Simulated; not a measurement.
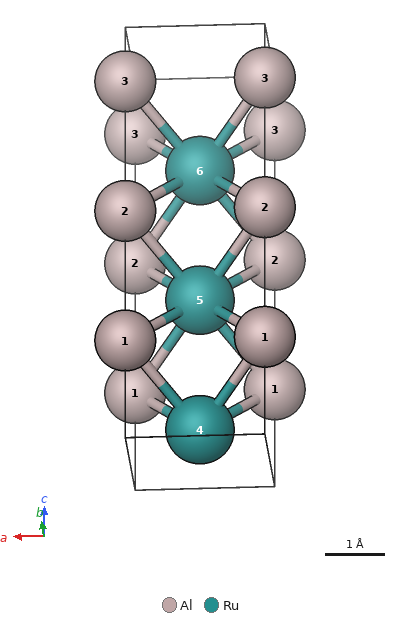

The structure as given in the input (ball-and-stick view of the cell of the calculation, seen at an oblique angle; atoms are numbered from 1 in the order of the input). Near neighbours in the crystal (not all of them lie inside the picture): Al has 8 Ru at 2.08 Å; Al has 4 Ru at 2.08 Å; Ru has 4 Al at 2.08 Å; Ru has 8 Al at 2.08 Å.

# Run report: AlRu, single-point calculation

AlRu (P4mm, 6 atoms in the cell), computed with DFT, PBE, plane waves, PAW, no spin polarisation.

The structure derives from an entry of the Crystallography Open Database. Some settings of this run were made unusual or wrong on purpose. Figures and captions count atoms from 1; the log counts them from 0 in places.

**The program's output**
```
Engine: dft, aarch64-unknown-linux-gnu
Pseudopotentials: kind: paw
Pseudopotential: Al, paw, valence charge 3, recommended cutoff 420 eV (normal), Al.paw
Pseudopotential: Ru, paw, valence charge 16, recommended cutoff 420 eV (normal), Ru.paw
Functional definition: PBE
  parameter kappa = 0.804
  parameter beta = 0.06672455060314922
  exchange = pbe_x(kappa = kappa, mu = beta*pi^2/3)
  correlation = pbe_c(beta = beta)
Crystal: 6 atoms, lattice volume = 43.952 Å³
Basis set: ecut = 420 eV, 841 PW (Γ), exchange–correlation on 36×36×108 points (8 copies of the dense FFT grid, shifted against one another)
Bands: 35, of which v1, the nominal top of the filled ones, is band 29 counted from 1 (28 counted from 0)
Symmetry: 8 space group operations
Space group: P4mm (ITA 99), of the structure as read, at distance tolerance 3.5e-5 Å
k-points: 264 of 2800 (time reversal used)
Non-local potential: Al, projectors of the file, l = 0: 2, l = 1: 2, l = 2: 1
Non-local potential: Ru, projectors of the file, l = 0: 3, l = 1: 2, l = 2: 2, l = 3: 1
PAW form: soft (Blöchl's): semilocal exchange-correlation on the pseudo side does not see the compensation charge
PAW one-centre angular grid: Al, 110 points (default); XC on 64 Gauss nodes
PAW one-centre angular grid: Ru, 590 points (default); XC on 64 Gauss nodes
Initial density: superposition of atomic densities (neutral atoms: chi_scale 0, normalization atom), corrected by the library's trained network
Initial wavefunctions: pseudopotential atomic-orbital guess
Functional: x = pbe(κ = 0.804, μ = 0.2195149727645171), c = pbe(β = 0.06672455060314922)
SCF iter   1: F=—  HF=-19218.401553 eV  |F-HF|=—  |Δ(HF+E_count)|=         —  Δρ=2.90e-2  dr2=4.49e-1  ethr=1.77e-3  ⟨swp⟩=8.6  Hψ=48650  notcnv=0  defer=28
preconditioner: auto → LDOS  [metal: Δε(μ)=0.007 eV  Ē_g=11.307 eV  σ=0.150 eV  W_gap=0.03  n_scr=18 (ndim 8)  ℏωp=32.2 eV  f_vac=0.011  D(μ)=2.37/eV (n_scr^D=26)  β→1.0]
SCF iter   2: F=—  HF=-19218.381246 eV  |F-HF|=—  |Δ(HF+E_count)|=   2.03e-2  Δρ=1.90e-2  dr2=3.43e-1  ethr=7.87e-4  ⟨swp⟩=2.8  Hψ=20635  notcnv=0  defer=369
preconditioner: auto → Kerker (q_TF=auto, 2.849 Å⁻¹)  [metal: Δε(μ)=0.011 eV  Ē_g=11.346 eV  σ=0.150 eV  W_gap=0.04  n_scr=18 (ndim 8)  ℏωp=32.2 eV  f_vac=0.000  D(μ)=2.32/eV (n_scr^D=18)  β→0.5]
SCF iter   3: F=—  HF=-19218.311784 eV  |F-HF|=—  |Δ(HF+E_count)|=   6.95e-2  Δρ=5.71e-3  dr2=1.12e-2  ethr=6.01e-4  ⟨swp⟩=2.0  Hψ=14038  notcnv=0  defer=369
SCF iter   4: F=—  HF=-19218.309171 eV  |F-HF|=—  |Δ(HF+E_count)|=   2.61e-3  Δρ=1.55e-3  dr2=1.43e-3  ethr=1.97e-5  ⟨swp⟩=2.0  Hψ=16125  notcnv=0  defer=369
SCF iter   5: F=—  HF=-19218.308849 eV  |F-HF|=—  |Δ(HF+E_count)|=   3.22e-4  Δρ=2.94e-4  dr2=9.47e-5  ethr=2.51e-6  ⟨swp⟩=1.5  Hψ=9213  notcnv=0  defer=369
SCF iter   6: F=—  HF=-19218.308710 eV  |F-HF|=—  |Δ(HF+E_count)|=   1.39e-4  Δρ=7.28e-5  dr2=3.18e-6  ethr=1.66e-7  ⟨swp⟩=2.3  Hψ=14420  notcnv=0  defer=369
SCF iter   7: F=—  HF=-19218.308710 eV  |F-HF|=—  |Δ(HF+E_count)|=   5.13e-7  Δρ=1.14e-5  dr2=1.63e-7  ethr=5.59e-9  ⟨swp⟩=2.1  Hψ=14089  notcnv=0  defer=369
SCF iter   8: F=-19218.308710 eV  HF=-19218.308710 eV  |F-HF|=1.02e-8  |Δ(HF+E_count)|=   1.32e-8  Δρ=2.96e-6  dr2=1.15e-8  ethr=1.75e-10  ⟨swp⟩=12.6  Hψ=44806  notcnv=0
SCF 1 converged in 8 iterations: F = -19218.308710 eV  dr2 = 1.15e-8
  greatest PAW one-centre occupation: 1.008 electrons in one spin orbital (limit 2), on the Ru atom at site 4 (counted from 0), in its partial waves of l = 1
SCF converged after 8 iterations
Free energy (F): -19218.308710 eV
Harris-Foulkes:  -19218.308710 eV  (|F-HF|=1.02e-8)
Internal energy: -19218.282898 eV  (E = F + TS)
E sigma→0 (E₀):  -19218.295804 eV
Entropy (-TS):   -0.025812 eV (-4.302 meV/atom)
Fermi energy:    32.207375 eV
--- Per-component energies (eV) ---
  E_band       = 441.794317
  E_kinetic    = 1796.419760
  E_local      = -3786.257078  (includes V_loc(G=0)·N_el)
  E_nonlocal   = 1114.646585
  E_hartree    = 1451.951271
  E_xc         = -745.344767
  E_vxc        = -876.006012  (∫ρ·V_xc dr)
  E_paw        = -11813.379483  (= ΣΔE_a)
  E_vpaw       = -710.908995  (= ΣTr[D̂ρ^β])
  E_aug_tail   = -0.000548  (compensation charges beyond the density's cutoff)
  E_ewald      = -7236.318638
  E_smearing   = -0.025812  (= −TS)
  E_closure    = -0.000000  (closes the sum)
  Σ components = -19218.308710   (vs F -19218.308710, Δ=0.00e0)
--- Forces (eV/Å), atoms counted from 1 ---
  atom   1  Al    -0.98520178     0.00000000     0.00000000
  atom   2  Al    -0.00035928    -0.00000000     0.00000000
  atom   3  Al     8.98338203    -0.00000000     0.00000000
  atom   4  Ru   -12.52563687     0.00000000     0.00000000
  atom   5  Ru    -0.17641035    -0.00000000     0.00000000
  atom   6  Ru     4.70424401    -0.00000000     0.00000000
  max |Σ_I F_I| component: 1.78e-5 eV/Å
--- Stress (GPa, compression-positive) ---
      451.244191      -0.000000       0.000000
       -0.000000     493.518691       0.000000
        0.000000       0.000000     493.518691
  P = ⅓ Tr σ = 479.4272 GPa (4794.272 kbar)
--- Band table (eV; the first three rows and the last of 264) ---
  k-point 0: bands = ["-40.8247", "-40.6881", "-40.5158", "-11.9167", "-11.2925", "-10.4494", "-10.3360", "-10.3360", "-10.2544", "-10.2544", "-9.9627", "-9.9627", "18.8311", "21.2726", "21.6780", "22.9812", "23.3142", "24.0121", "24.8234", "24.9488", "25.8439", "28.8510", "28.8510", "29.9115", "29.9115", "32.1261", "32.1261", "32.4163", "32.8516", "33.5339", "34.7272", "38.2361", "38.7467", "39.7319", "41.2091"]
  k-point 1: bands = ["-40.8239", "-40.6896", "-40.5150", "-11.9389", "-11.2478", "-10.4722", "-10.3357", "-10.3357", "-10.2547", "-10.2547", "-9.9626", "-9.9626", "18.9042", "20.9366", "21.9693", "22.9944", "23.3509", "23.9686", "24.7960", "24.8573", "25.9085", "28.7917", "28.7917", "30.0382", "30.0382", "32.0413", "32.0413", "32.4198", "32.8450", "33.5371", "34.7923", "38.3292", "38.3989", "40.2566", "41.0301"]
  k-point 2: bands = ["-40.8219", "-40.6932", "-40.5134", "-11.9821", "-11.1459", "-10.5318", "-10.3352", "-10.3352", "-10.2555", "-10.2555", "-9.9624", "-9.9624", "19.1129", "20.4511", "22.3236", "23.0267", "23.4380", "23.8769", "24.4892", "24.9247", "25.9988", "28.6853", "28.6853", "30.3290", "30.3290", "31.8179", "31.8179", "32.4279", "32.8300", "33.5442", "34.9446", "37.9734", "38.5739", "40.6066", "41.2021"]
  k-point 263: bands = ["-40.3432", "-40.2256", "-40.0516", "-11.9152", "-11.9152", "-11.8128", "-11.8128", "-11.4812", "-11.4556", "-11.4556", "-10.6253", "-10.1990", "20.6999", "21.3580", "22.5098", "22.5098", "22.5789", "25.2367", "25.2367", "26.4660", "26.4660", "26.5495", "27.8669", "33.6114", "33.6114", "34.7719", "34.7719", "35.3438", "36.0483", "36.2037", "36.5809", "38.2649", "38.2902", "39.2581", "39.2581"]
```

The run was set up as follows.

**Input**
```yaml
crystal:
  lattice:
    - [0.0, -2.40326778, 0.0]
    - [0.0, 0.0, -2.40326778]
    - [7.60980334, 0.0, 0.0]
  atoms:
    - { symbol: Al, position: [0.0, 0.0, 0.2368432653] }
    - { symbol: Al, position: [0.0, 0.0, 0.5526553399] }
    - { symbol: Al, position: [0.0, 0.0, 0.8684674145] }
    - { symbol: Ru, position: [0.5, 0.5, 0.078937228] }
    - { symbol: Ru, position: [0.5, 0.5, 0.3947493026] }
    - { symbol: Ru, position: [0.5, 0.5, 0.7105613772] }
basis:
  ecutwfc: 420
kpoints:
  mp_grid: { grid: [20, 20, 7] }
hamiltonian:
  xc: pbe
scf:
  occupations: { method: gaussian, width: 0.15 }
  max_iter: 75
output:
  forces: true
  eigenvalues: true
  stress: true
```

Command:
```bash
dft run input.yaml --threads 2 --pin off --max-ram 5120MiB --backend cpu --events-out ev --progress --plain --runs-dir out
```

**Outcome**

```tsv
quantity	value
outcome	converged
space group (tolerance 0.01 Å)	P4mm (99)
electrons treated	57
free energy	−19218.3087 eV
Fermi energy	32.207 eV
gap on the k-point mesh	none (metallic)
pressure	479.43 GPa
largest force (length of the vector)	12.526 eV/Å
hardware	2 threads of Arm Neoverse V2, 24 GiB of memory available, shared host
wall time	19 s (CPU time 37 s)
peak memory	0.53 GiB
```

The input was spoiled on purpose: a lattice far too small (`crystal.lattice`). The atoms are squeezed together and the pressure is enormous. The program still converged, but the numbers can't be taken as results for the intended system.
